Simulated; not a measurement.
# NbH: a trial structure relaxed

Where does NbH go from the start given, structure listed in a database for this formula (Cmme, No. 67)?

Program: an electronic-structure code. Level of theory: DFT r2SCAN, scalar-relativistic, plane waves, PAW. These are calculated values, not measurements.

## Step 1: The structure to begin with

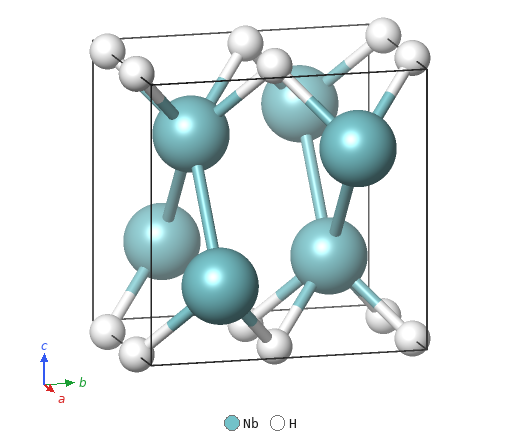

The starting structure, seen slightly off an axis (niobium teal, hydrogen white). Atoms on the faces are drawn again on the opposite ones. The cell drawn here is the conventional one.

Coordinates:

```
Nb H
1.0
     1.84537   -2.39320    0.00000
     1.84537    2.39320    0.00000
     0.00000    0.00000    4.80423
Nb H
2 2
Direct
  0.75000 0.25000 0.26884
  0.25000 0.75000 0.73116
  0.25000 0.25000 0.00000
  0.75000 0.75000 0.00000
```

## Step 2: Quick check of gap, pressure and forces

Contents of input.yaml:

```yaml
crystal:
  lattice:
    - [1.84536657, -2.39320053, 0.0]
    - [1.84536657, 2.39320053, 0.0]
    - [0.0, 0.0, 4.80422915]
  atoms:
    - { symbol: Nb, position: [0.75, 0.25, 0.26883888] }
    - { symbol: Nb, position: [0.25, 0.75, 0.73116112] }
    - { symbol: H, position: [0.25, 0.25, 0.0] }
    - { symbol: H, position: [0.75, 0.75, 0.0] }
basis:
  ecutwfc: 500
kpoints:
  mp_grid: { grid: [6, 6, 4] }
hamiltonian:
  xc: r2scan
scf:
  occupations: { method: gaussian, width: 0.1 }
  lower_state_search: "off"
output:
  forces: true
  stress: true
  eigenvalues: true
```

On the command line:

```console
dft run input.yaml --threads 1 --pin off --max-ram 2560MiB --backend cpu --events-out ev --progress --plain --runs-dir out
```

What it wrote, shortened:

```text
Warning: RAYON_NUM_THREADS=1 ignored (pool sized by the plan → 1); use --threads N
[...]
Pseudopotentials: kind: paw
Pseudopotential: Nb, paw, valence charge 13, recommended cutoff 500 eV (meta_gga), Nb.paw
Pseudopotential: H, paw, valence charge 1, recommended cutoff 500 eV (meta_gga), H.paw
Functional definition: r2SCAN
[...]
Crystal: 4 atoms, lattice volume = 42.434 Å³
Basis set: ecut = 500 eV, 1099 PW (Γ), exchange–correlation on 96×96×144 points (64 copies of the dense FFT grid, shifted against one another)
Bands: 18, of which v1, the nominal top of the filled ones, is band 14 counted from 1 (13 counted from 0)
Symmetry: 8 space group operations
Space group: Cmme (ITA 67), of the structure as read, at distance tolerance 3.5e-5 Å
k-points: 39 of 144
[...]
SCF iter   1: F=-9159.970545 eV  HF=-9159.988618 eV  |F-HF|=1.81e-2  |Δ(HF+E_count)|=         —  Δρ=1.14e-2  dr2=5.01e-2  dr2_τ=4.45e-2  ethr=1.77e-3  ⟨swp⟩=5.2  Hψ=3309  notcnv=0
[...]
SCF iter   7: F=-9159.992541 eV  HF=-9159.992541 eV  |F-HF|=1.02e-9  |Δ(HF+E_count)|=   9.09e-8  Δρ=3.05e-6  dr2=1.39e-9  dr2_τ=1.86e-10  ethr=2.43e-10  ⟨swp⟩=2.3  Hψ=2548  notcnv=0
[...]
SCF converged after 7 iterations
Free energy (F): -9159.992541 eV
[...]
E sigma→0 (E₀):  -9159.991651 eV
Entropy (-TS):   -0.001780 eV (-0.445 meV/atom)
Fermi energy:    15.936770 eV
[...]
--- Forces (eV/Å), atoms counted from 1 ---
  atom   1  Nb     0.00000000     0.00000000    -0.05007218
  atom   2  Nb    -0.00000000     0.00000000     0.05007218
  atom   3  H      0.00000000     0.00000000     0.00000000
  atom   4  H     -0.00000000     0.00000000    -0.00000000
[...]
--- Stress (GPa, compression-positive) ---
       -2.809051       0.000000       0.000000
        0.000000      -2.209226      -0.000000
        0.000000      -0.000000      -3.519830
  P = ⅓ Tr σ = -2.8460 GPa (-28.460 kbar)
--- Band table (eV; the first three rows and the last of 39) ---
  k-point 0: bands = ["-40.9648", "-40.7943", "-16.7750", "-16.1339", "-15.8427", "-15.8131", "-15.7857", "-15.7718", "5.7396", "11.0892", "11.7970", "14.2946", "15.1909", "15.2723", "16.4712", "17.3455", "18.9463", "18.9727"]
[...]
```

Run time: 5.4 s. Hardware: 1 thread of Arm Neoverse V2, shared host; peak memory 0.4 GiB.

From the probe: pressure -2.8 GPa, largest force 0.05 eV/Å, gap on this mesh none (metal). The gap decides the next run's mesh: 16×16×10 points.

## Step 3: The relaxation

input.yaml, as its differences from that of step 2:

```diff
@@ -13,3 +13,3 @@
 kpoints:
-  mp_grid: { grid: [6, 6, 4] }
+  mp_grid: { grid: [16, 16, 10] }
 hamiltonian:
@@ -18,3 +18,2 @@
   occupations: { method: gaussian, width: 0.1 }
-  lower_state_search: "off"
 output:
@@ -23 +22,6 @@
   eigenvalues: true
+relax:
+  adjacent_minimum: "off"
+  f_tol: 0.01
+  max_steps: 80
+  cell: { stress_tol: 0.05 }
```

On the command line:

```console
dft run input.yaml --threads 1 --pin off --max-ram 2560MiB --backend cpu --events-out ev --progress --plain --runs-dir out
```

What it wrote:

```text
Warning: RAYON_NUM_THREADS=1 ignored (pool sized by the plan → 1); use --threads N
Engine: dft, aarch64-unknown-linux-gnu
[... 4 set-up lines as earlier in the session ...]
  parameter k0 = 0.174
  parameter k1 = 0.065
  parameter a1 = 4.9479
  exchange = r2scan_x(k0 = k0, k1 = k1, a1 = a1)
  correlation = r2scan_c
Crystal: 4 atoms, lattice volume = 42.434 Å³
Basis set: ecut = 500 eV, 1099 PW (Γ), exchange–correlation on 96×96×144 points (64 copies of the dense FFT grid, shifted against one another)
Bands: 18, of which v1, the nominal top of the filled ones, is band 14 counted from 1 (13 counted from 0)
[... 2 set-up lines as earlier in the session ...]
k-points: 438 of 2560
Non-local potential: Nb, projectors of the file, l = 0: 3, l = 1: 2, l = 2: 2, l = 3: 1
Non-local potential: H, projectors of the file, l = 0: 2, l = 1: 1
PAW form: soft (Blöchl's): semilocal exchange-correlation on the pseudo side does not see the compensation charge
PAW frozen core: Nb, regenerated for the run's functional (the file was generated under x = pbe(κ = 0.804, μ = 0.2195149727645171), c = pbe(β = 0.06672455060314922))
PAW one-centre angular grid: Nb, 590 points (default); XC on 160 Gauss nodes
PAW one-centre angular grid: H, 302 points (default); XC on 160 Gauss nodes
Initial density: superposition of atomic densities (neutral atoms: chi_scale 0, normalization atom), corrected by the library's trained network
Initial wavefunctions: pseudopotential atomic-orbital guess
Functional: x = r2scan, c = r2scan; τ floored in thin density (d = 2e-4 eV/Å³)
SCF iter   1: F=—  HF=-9159.974410 eV  |F-HF|=—  |Δ(HF+E_count)|=         —  Δρ=1.13e-2  dr2=4.97e-2  dr2_τ=4.42e-2  ethr=1.77e-3  ⟨swp⟩=5.2  Hψ=35527  notcnv=0
preconditioner: auto → Kerker (q_TF=auto, 2.546 Å⁻¹)  [metal: Δε(μ)=0.010 eV  Ē_g=5.643 eV  σ=0.100 eV  W_gap=0.06  n_scr=14 (ndim 8)  ℏωp=19.7 eV  f_vac=0.000  D(μ)=0.90/eV (n_scr^D=2)]
SCF iter   2: F=—  HF=-9159.979400 eV  |F-HF|=—  |Δ(HF+E_count)|=   4.99e-3  Δρ=6.59e-3  dr2=1.51e-2  dr2_τ=7.64e-4  ethr=1.78e-4  ⟨swp⟩=2.0  Hψ=15698  notcnv=0  defer=19
SCF iter   3: F=—  HF=-9159.977616 eV  |F-HF|=—  |Δ(HF+E_count)|=   1.78e-3  Δρ=1.03e-3  dr2=1.68e-4  dr2_τ=3.43e-5  ethr=5.39e-5  ⟨swp⟩=3.0  Hψ=15406  notcnv=0  defer=19
SCF iter   4: F=—  HF=-9159.977868 eV  |F-HF|=—  |Δ(HF+E_count)|=   2.52e-4  Δρ=3.69e-4  dr2=2.67e-5  dr2_τ=2.53e-6  ethr=6.01e-7  ⟨swp⟩=2.2  Hψ=11184  notcnv=0  defer=19
SCF iter   5: F=—  HF=-9159.977900 eV  |F-HF|=—  |Δ(HF+E_count)|=   3.22e-5  Δρ=4.37e-5  dr2=5.39e-7  dr2_τ=1.13e-7  ethr=9.52e-8  ⟨swp⟩=2.0  Hψ=12878  notcnv=0  defer=19
SCF iter   6: F=-9159.977901 eV  HF=-9159.977901 eV  |F-HF|=2.75e-8  |Δ(HF+E_count)|=   5.81e-7  Δρ=1.42e-5  dr2=7.09e-8  dr2_τ=2.20e-9  ethr=3.57e-10  ⟨swp⟩=5.9  Hψ=35640  notcnv=0
SCF 1 converged in 6 iterations: F = -9159.977901 eV  dr2 = 7.09e-8
relax step   1: F+E_penalty+E_count = -9159.97790101 eV  Δ(F+E_penalty+E_count) = +0.000e0 eV  max|allowed force component| = 9.829e-2 eV/Å  Δτ_max = 0.0000 Å  P = -2.775 GPa  Ω = 42.434 Å³  (6 SCF iters, dr2 threshold 1.00e-7 eV, accepted)
Crystal: 4 atoms, lattice volume = 40.241 Å³
Basis set: ecut = 500 eV, 1023 PW (Γ), exchange–correlation on 96×96×144 points (64 copies of the dense FFT grid, shifted against one another)
Initial density: handed on by an earlier stage of this run
Initial wavefunctions: those handed on with the density
iter 1 solved again at ethr=1.57e-5 eV; its pass at ethr=3.10e-3 eV (dr2=4.39e-3 eV) is discarded
SCF iter   1: F=—  HF=-9159.820117 eV  |F-HF|=—  |Δ(HF+E_count)|=         —  Δρ=3.56e-3  dr2=4.19e-3  dr2_τ=8.01e-2  ethr=1.57e-5  ⟨swp⟩=1.0  Hψ=49618  notcnv=0
preconditioner: auto → Kerker (q_TF=auto, 2.568 Å⁻¹)  [metal: Δε(μ)=0.018 eV  Ē_g=5.858 eV  σ=0.100 eV  W_gap=0.10  n_scr=14 (ndim 8)  ℏωp=20.3 eV  f_vac=0.000  D(μ)=0.88/eV (n_scr^D=2)]
SCF iter   2: F=—  HF=-9159.945845 eV  |F-HF|=—  |Δ(HF+E_count)|=   1.26e-1  Δρ=3.14e-3  dr2=2.53e-3  dr2_τ=1.00e-4  ethr=1.50e-5  ⟨swp⟩=2.0  Hψ=15768  notcnv=0
SCF iter   3: F=—  HF=-9159.946260 eV  |F-HF|=—  |Δ(HF+E_count)|=   4.15e-4  Δρ=3.83e-4  dr2=3.62e-5  dr2_τ=4.70e-5  ethr=9.02e-6  ⟨swp⟩=2.6  Hψ=13419  notcnv=0
SCF iter   4: F=—  HF=-9159.946328 eV  |F-HF|=—  |Δ(HF+E_count)|=   6.86e-5  Δρ=1.52e-4  dr2=7.51e-6  dr2_τ=3.60e-7  ethr=1.29e-7  ⟨swp⟩=2.7  Hψ=14067  notcnv=0
SCF iter   5: F=—  HF=-9159.946330 eV  |F-HF|=—  |Δ(HF+E_count)|=   1.44e-6  Δρ=6.15e-5  dr2=1.03e-6  dr2_τ=1.18e-7  ethr=2.68e-8  ⟨swp⟩=2.0  Hψ=10520  notcnv=0
SCF iter   6: F=-9159.946330 eV  HF=-9159.946330 eV  |F-HF|=5.24e-8  |Δ(HF+E_count)|=   5.38e-7  Δρ=2.90e-5  dr2=2.46e-7  dr2_τ=1.57e-8  ethr=1.43e-9  ⟨swp⟩=5.1  Hψ=32668  notcnv=0
SCF 2 converged in 6 iterations: F = -9159.946330 eV  dr2 = 2.46e-7
relax step   2: F+E_penalty+E_count = -9159.94633046 eV  Δ(F+E_penalty+E_count) = +3.157e-2 eV  max|allowed force component| = 2.239e-1 eV/Å  Δτ_max = 0.0053 Å  P = +7.846 GPa  Ω = 40.241 Å³  energy of the carried Pulay correction = +1.424e-3 eV  (6 SCF iters, dr2 threshold 4.00e-7 eV, rejected (line search))
Crystal: 4 atoms, lattice volume = 41.825 Å³
Basis set: ecut = 500 eV, 1071 PW (Γ), exchange–correlation on 96×96×144 points (64 copies of the dense FFT grid, shifted against one another)
iter 1 solved again at ethr=6.83e-6 eV; its pass at ethr=3.10e-3 eV (dr2=1.91e-3 eV) is discarded
SCF iter   1: F=—  HF=-9159.901188 eV  |F-HF|=—  |Δ(HF+E_count)|=         —  Δρ=2.62e-3  dr2=1.90e-3  dr2_τ=5.57e-2  ethr=6.83e-6  ⟨swp⟩=1.0  Hψ=49318  notcnv=0
preconditioner: auto → Kerker (q_TF=auto, 2.552 Å⁻¹)  [metal: Δε(μ)=0.006 eV  Ē_g=5.634 eV  σ=0.100 eV  W_gap=0.04  n_scr=14 (ndim 8)  ℏωp=19.9 eV  f_vac=0.000  D(μ)=0.90/eV (n_scr^D=2)]
SCF iter   2: F=—  HF=-9159.983903 eV  |F-HF|=—  |Δ(HF+E_count)|=   8.27e-2  Δρ=2.44e-3  dr2=1.44e-3  dr2_τ=8.31e-5  ethr=6.78e-6  ⟨swp⟩=2.0  Hψ=15626  notcnv=0
SCF iter   3: F=—  HF=-9159.984219 eV  |F-HF|=—  |Δ(HF+E_count)|=   3.16e-4  Δρ=8.31e-4  dr2=1.98e-4  dr2_τ=1.86e-5  ethr=5.16e-6  ⟨swp⟩=2.3  Hψ=9840  notcnv=0
SCF iter   4: F=—  HF=-9159.984297 eV  |F-HF|=—  |Δ(HF+E_count)|=   7.74e-5  Δρ=1.50e-4  dr2=1.74e-5  dr2_τ=4.13e-7  ethr=7.09e-7  ⟨swp⟩=2.7  Hψ=14165  notcnv=0
SCF iter   5: F=—  HF=-9159.984295 eV  |F-HF|=—  |Δ(HF+E_count)|=   1.92e-6  Δρ=7.80e-5  dr2=1.94e-6  dr2_τ=1.47e-7  ethr=6.20e-8  ⟨swp⟩=2.0  Hψ=10515  notcnv=0
SCF iter   6: F=—  HF=-9159.984295 eV  |F-HF|=—  |Δ(HF+E_count)|=   6.57e-7  Δρ=3.08e-5  dr2=2.75e-7  dr2_τ=1.55e-8  ethr=6.92e-9  ⟨swp⟩=2.0  Hψ=10267  notcnv=0
SCF iter   7: F=—  HF=-9159.984295 eV  |F-HF|=—  |Δ(HF+E_count)|=   1.32e-7  Δρ=5.75e-6  dr2=8.68e-9  dr2_τ=4.39e-10  ethr=9.84e-10  ⟨swp⟩=2.1  Hψ=10727  notcnv=0
SCF iter   8: F=—  HF=-9159.984295 eV  |F-HF|=—  |Δ(HF+E_count)|=   3.80e-9  Δρ=1.69e-6  dr2=7.03e-10  dr2_τ=5.06e-11  ethr=3.10e-11  ⟨swp⟩=2.1  Hψ=10162  notcnv=0
SCF iter   9: F=—  HF=-9159.984295 eV  |F-HF|=—  |Δ(HF+E_count)|=  3.06e-10  Δρ=5.85e-7  dr2=8.65e-11  dr2_τ=3.85e-12  ethr=2.51e-12  ⟨swp⟩=2.6  Hψ=12745  notcnv=0
SCF iter  10: F=-9159.984295 eV  HF=-9159.984295 eV  |F-HF|=0.00e0  |Δ(HF+E_count)|=  3.64e-11  Δρ=3.75e-8  dr2=3.64e-13  dr2_τ=3.82e-14  ethr=1.00e-12  ⟨swp⟩=4.1  Hψ=27628  notcnv=0
the search or the solves at the SCF's close seem to have found levels that the self-consistency loop had missed (the run counts 1). By its estimate they hold under 1e-12 electrons; where the run keeps them, the occupations were computed again with them
SCF 3 converged in 10 iterations: F = -9159.984295 eV  dr2 = 3.64e-13
relax step   3: F+E_penalty+E_count = -9159.98429541 eV  Δ(F+E_penalty+E_count) = -6.394e-3 eV  max|allowed force component| = 1.401e-2 eV/Å  Δτ_max = 0.0040 Å  P = -0.165 GPa  Ω = 41.825 Å³  energy of the carried Pulay correction = +3.882e-4 eV  (10 SCF iters, accepted)
Crystal: 4 atoms, lattice volume = 41.800 Å³
Basis set: ecut = 500 eV, 1063 PW (Γ), exchange–correlation on 96×96×144 points (64 copies of the dense FFT grid, shifted against one another)
iter 1 solved again at ethr=1.23e-7 eV; its pass at ethr=3.10e-3 eV (dr2=3.45e-5 eV) is discarded
SCF iter   1: F=—  HF=-9159.984060 eV  |F-HF|=—  |Δ(HF+E_count)|=         —  Δρ=2.98e-4  dr2=2.60e-5  dr2_τ=2.00e-4  ethr=1.23e-7  ⟨swp⟩=3.4  Hψ=52141  notcnv=0
preconditioner: auto → Kerker (q_TF=auto, 2.552 Å⁻¹)  [metal: Δε(μ)=0.007 eV  Ē_g=5.659 eV  σ=0.100 eV  W_gap=0.04  n_scr=14 (ndim 8)  ℏωp=19.9 eV  f_vac=0.000  D(μ)=0.88/eV (n_scr^D=2)]
SCF iter   2: F=—  HF=-9159.984359 eV  |F-HF|=—  |Δ(HF+E_count)|=   2.99e-4  Δρ=2.51e-4  dr2=1.66e-5  dr2_τ=7.35e-7  ethr=9.29e-8  ⟨swp⟩=2.0  Hψ=14039  notcnv=0
SCF iter   3: F=—  HF=-9159.984364 eV  |F-HF|=—  |Δ(HF+E_count)|=   4.35e-6  Δρ=1.19e-4  dr2=3.75e-6  dr2_τ=1.84e-7  ethr=5.94e-8  ⟨swp⟩=2.0  Hψ=8556  notcnv=0
SCF iter   4: F=—  HF=-9159.984366 eV  |F-HF|=—  |Δ(HF+E_count)|=   2.06e-6  Δρ=2.76e-5  dr2=2.32e-7  dr2_τ=1.90e-8  ethr=1.34e-8  ⟨swp⟩=2.6  Hψ=12680  notcnv=0
SCF iter   5: F=-9159.984366 eV  HF=-9159.984366 eV  |F-HF|=1.02e-8  |Δ(HF+E_count)|=   1.43e-7  Δρ=1.14e-5  dr2=4.36e-8  dr2_τ=2.58e-9  ethr=7.77e-10  ⟨swp⟩=4.0  Hψ=24522  notcnv=0
SCF 4 converged in 5 iterations: F = -9159.984366 eV  dr2 = 4.36e-8
relax step   4: F+E_penalty+E_count = -9159.98436579 eV  Δ(F+E_penalty+E_count) = -7.038e-5 eV  max|allowed force component| = 3.233e-3 eV/Å  Δτ_max = 0.0001 Å  P = +0.043 GPa  Ω = 41.800 Å³  energy of the carried Pulay correction = +4.041e-4 eV  (5 SCF iters, dr2 threshold 2.18e-7 eV, accepted)
Crystal: 4 atoms, lattice volume = 41.802 Å³
iter 1 solved again at ethr=1.10e-8 eV; its pass at ethr=3.10e-3 eV (dr2=3.08e-6 eV) is discarded
SCF iter   1: F=—  HF=-9159.984332 eV  |F-HF|=—  |Δ(HF+E_count)|=         —  Δρ=9.82e-5  dr2=2.29e-6  dr2_τ=4.37e-5  ethr=1.10e-8  ⟨swp⟩=3.3  Hψ=52307  notcnv=0
preconditioner: auto → Kerker (q_TF=auto, 2.552 Å⁻¹)  [metal: Δε(μ)=0.011 eV  Ē_g=5.658 eV  σ=0.100 eV  W_gap=0.06  n_scr=14 (ndim 8)  ℏωp=19.9 eV  f_vac=0.000  D(μ)=0.89/eV (n_scr^D=2)]
SCF iter   2: F=—  HF=-9159.984381 eV  |F-HF|=—  |Δ(HF+E_count)|=   4.95e-5  Δρ=8.34e-5  dr2=1.58e-6  dr2_τ=9.88e-8  ethr=8.18e-9  ⟨swp⟩=2.0  Hψ=14054  notcnv=0
SCF iter   3: F=—  HF=-9159.984382 eV  |F-HF|=—  |Δ(HF+E_count)|=   7.98e-7  Δρ=4.23e-5  dr2=4.75e-7  dr2_τ=2.22e-8  ethr=5.64e-9  ⟨swp⟩=1.1  Hψ=8013  notcnv=0
SCF iter   4: F=-9159.984382 eV  HF=-9159.984382 eV  |F-HF|=3.16e-9  |Δ(HF+E_count)|=   3.19e-7  Δρ=4.84e-6  dr2=1.03e-8  dr2_τ=1.11e-9  ethr=1.06e-10  ⟨swp⟩=2.9  Hψ=32248  notcnv=0
SCF 5 converged in 4 iterations: F = -9159.984382 eV  dr2 = 1.03e-8
relax step   5: F+E_penalty+E_count = -9159.98438247 eV  Δ(F+E_penalty+E_count) = -1.668e-5 eV  max|allowed force component| = 9.928e-4 eV/Å  Δτ_max = 0.0003 Å  P = +0.000 GPa  Ω = 41.802 Å³  energy of the carried Pulay correction = +4.026e-4 eV  (4 SCF iters, dr2 threshold 2.98e-8 eV, accepted)
Initial wavefunctions: pseudopotential atomic-orbital guess (no wavefunctions were taken with the density)
iter 1 solved again at ethr=4.42e-8 eV; its pass at ethr=3.10e-3 eV (dr2=1.24e-5 eV) is discarded
SCF iter   1: F=—  HF=-9159.983987 eV  |F-HF|=—  |Δ(HF+E_count)|=         —  Δρ=4.93e-5  dr2=1.19e-7  dr2_τ=1.22e-6  ethr=4.42e-8  ⟨swp⟩=3.7  Hψ=58486  notcnv=0
SCF iter   2: F=—  HF=-9159.983986 eV  |F-HF|=—  |Δ(HF+E_count)|=   3.76e-7  Δρ=2.63e-5  dr2=3.51e-8  dr2_τ=3.96e-8  ethr=4.27e-10  ⟨swp⟩=2.5  Hψ=13044  notcnv=0
SCF iter   3: F=—  HF=-9159.983986 eV  |F-HF|=—  |Δ(HF+E_count)|=   5.85e-8  Δρ=1.36e-6  dr2=4.64e-10  dr2_τ=1.10e-10  ethr=1.25e-10  ⟨swp⟩=2.8  Hψ=14890  notcnv=0
SCF iter   4: F=—  HF=-9159.983986 eV  |F-HF|=—  |Δ(HF+E_count)|=  8.91e-10  Δρ=5.41e-7  dr2=1.15e-10  dr2_τ=4.16e-12  ethr=1.00e-12  ⟨swp⟩=5.0  Hψ=29750  notcnv=0
SCF iter   5: F=-9159.983986 eV  HF=-9159.983986 eV  |F-HF|=3.64e-12  |Δ(HF+E_count)|=  7.64e-11  Δρ=9.05e-8  dr2=2.49e-12  dr2_τ=8.83e-13  ethr=1.00e-12  ⟨swp⟩=4.8  Hψ=25662  notcnv=0
SCF 6 converged in 5 iterations: F = -9159.983986 eV  dr2 = 2.49e-12
relax step   6: F+E_penalty+E_count = -9159.98398626 eV  Δ(F+E_penalty+E_count) = +3.962e-4 eV  max|allowed force component| = 1.235e-3 eV/Å  Δτ_max = 0.0000 Å  P = -0.003 GPa  Ω = 41.802 Å³  stress off target by 7.17e-3 GPa  SCF on the basis re-selected at this cell (its energy is not comparable with the rows above)  (5 SCF iters)
basis re-selected at this cell: Δ(F+E_penalty+E_count) = +3.962e-4 eV, ΔP = -0.003 GPa vs the last step (what re-selecting the basis moved, of the pressure what is left beyond the Pulay correction that the steps carried, after the strain that the cell walked since its last selection, with what the two solves' SCF thresholds leave and, on support functions, any second-order correction that the steps lacked; it is no measure of the basis error at this ecutwfc). This SCF's stress stands 7.17e-3 GPa from its target on what of the cell is left free (relax.cell.stress_tol is 5.00e-2 GPa) and its largest allowed force component is 1.23e-3 eV/Å (relax.f_tol is 1.00e-2 eV/Å): within both
SCF converged after 5 iterations
Free energy (F): -9159.983986 eV
Harris-Foulkes:  -9159.983986 eV  (|F-HF|=3.64e-12)
Internal energy: -9159.979552 eV  (E = F + TS)
E sigma→0 (E₀):  -9159.981769 eV
Entropy (-TS):   -0.004435 eV (-1.109 meV/atom)
Fermi energy:    16.354128 eV
--- Per-component energies (eV) ---
  E_band       = -201.241564
  E_kinetic    = 815.407310
  E_local      = -1491.183356  (includes V_loc(G=0)·N_el)
  E_nonlocal   = 239.744242
  E_hartree    = 460.362199
  E_xc         = -358.604797
  E_vxc        = -500.040325  (∫ρ·V_xc dr)
  E_paw        = -6180.825698  (= ΣΔE_a)
  E_vpaw       = -216.660846  (= ΣTr[D̂ρ^β])
  E_aug_tail   = -0.000909  (compensation charges beyond the density's cutoff)
  E_vtau       = 30.767901  (kinetic-family band-sum trace: ∫τ·v_τ [+ j·A + Jᵃ·Aᵃ] dr)
  E_ewald      = -2644.493683
  E_core_change = -0.384861  (= ΣΔE_core)
  E_smearing   = -0.004435  (= −TS)
  E_closure    = -0.000000  (closes the sum)
  Σ components = -9159.983986   (vs F -9159.983986, Δ=0.00e0)
--- Forces (eV/Å), atoms counted from 1 ---
  atom   1  Nb     0.00000000     0.00000000     0.00123467
  atom   2  Nb    -0.00000000    -0.00000000    -0.00123467
  atom   3  H      0.00000000    -0.00000000     0.00000000
  atom   4  H     -0.00000000     0.00000000    -0.00000000
  max |Σ_I F_I| component: 0.00e0 eV/Å
--- Stress (GPa, compression-positive) ---
       -0.006189       0.000000       0.000000
        0.000000       0.005461       0.000000
        0.000000       0.000000      -0.007171
  P = ⅓ Tr σ = -0.0026 GPa (-0.026 kbar)
--- Band table (eV; the first three rows and the last of 438) ---
  k-point 0: bands = ["-40.6609", "-40.4790", "-16.5007", "-15.8291", "-15.5289", "-15.4848", "-15.4714", "-15.4484", "5.9478", "11.2802", "12.0111", "14.6336", "15.4321", "15.5623", "16.7232", "17.6466", "19.2684", "19.2710"]
  k-point 1: bands = ["-40.6572", "-40.4828", "-16.4782", "-15.8218", "-15.5276", "-15.5108", "-15.4727", "-15.4562", "6.0089", "11.3179", "12.0000", "14.5259", "15.4103", "15.5220", "16.7252", "17.6634", "19.1503", "19.2094"]
  k-point 2: bands = ["-40.6467", "-40.4936", "-16.4129", "-15.8010", "-15.5852", "-15.5239", "-15.4784", "-15.4763", "6.1773", "11.4246", "11.9380", "14.3008", "15.0390", "15.7889", "16.7140", "17.7156", "18.9141", "19.0028"]
  k-point 437: bands = ["-40.4657", "-40.4151", "-16.2936", "-16.2256", "-16.1107", "-15.9511", "-15.9172", "-15.7452", "8.2070", "11.6075", "13.1167", "13.1737", "14.1170", "15.4954", "16.5837", "17.3866", "20.7247", "20.8819"]
--- Relaxed structure (5 steps of the walk, 4 accepted, 1 SCFs on fresh bases) ---
  F+E_penalty+E_count = -9159.98398626 eV   max|allowed force component| = 1.235e-3 eV/Å   (the final SCF, on the basis selected at the relaxed cell)
  cell:  # Å, volume = 41.8024 Å³
    - [1.8339053655271054, -2.388360109019841, -5.903513056204265e-33]
    - [1.8339053655271054, 2.388360109019841, -6.177492718784847e-34]
    - [-7.427640017282174e-33, 5.305451869650101e-33, 4.7719337337910925]
  atoms:
    - { symbol: Nb, position: [0.75, 0.24999999999999994, 0.2679269565835754] }
    - { symbol: Nb, position: [0.24999999999999994, 0.75, 0.7320730434164245] }
    - { symbol: H, position: [0.25, 0.25, 7.052394220241777e-22] }
    - { symbol: H, position: [0.75, 0.75, 7.052394220239572e-22] }
```

Run time: 3.8 min. Hardware: 1 thread of Arm Neoverse V2, shared host; peak memory 0.69 GiB.

Relaxation path:

| step | energy from step 1 (eV/cell) | largest force component (eV/Å) | pressure (GPa) | volume (Å³) |
| --- | --- | --- | --- | --- |
| 1 | 0.0000 | 0.0983 | -2.77 | 42.43 |
| 2 | 0.0316 | 0.2239 | 7.85 | 40.24 |
| 3 | -0.0064 | 0.0140 | -0.16 | 41.82 |
| 4 | -0.0065 | 0.0032 | 0.04 | 41.80 |
| 5 | -0.0065 | 0.0010 | 0.00 | 41.80 |
| 6 | -0.0061 | 0.0012 | 0.00 | 41.80 |

Step 1 is the start. Step 6 repeats the geometry before it on a plane-wave basis chosen anew for that cell, so its energy need not be comparable with the rows above. Step 2 was tried and not accepted.

Lengths and angles in the start's conventional setting:

|  | before | after | change |
| --- | --- | --- | --- |
| a (Å) | 3.691 | 3.668 | -0.6 % |
| b (Å) | 4.786 | 4.777 | -0.2 % |
| c (Å) | 4.804 | 4.772 | -0.7 % |
| volume (Å³/atom) | 10.61 | 10.45 | -1.5 % |
| shortest distance (Å) | 1.845 | 1.834 | -0.6 % |
| space group (0.01 Å) | Cmme | Cmme | same |

The run keeps the 8 symmetry operations of the start, so it could not have lowered the symmetry.

(Continued in part 2 of 2.)
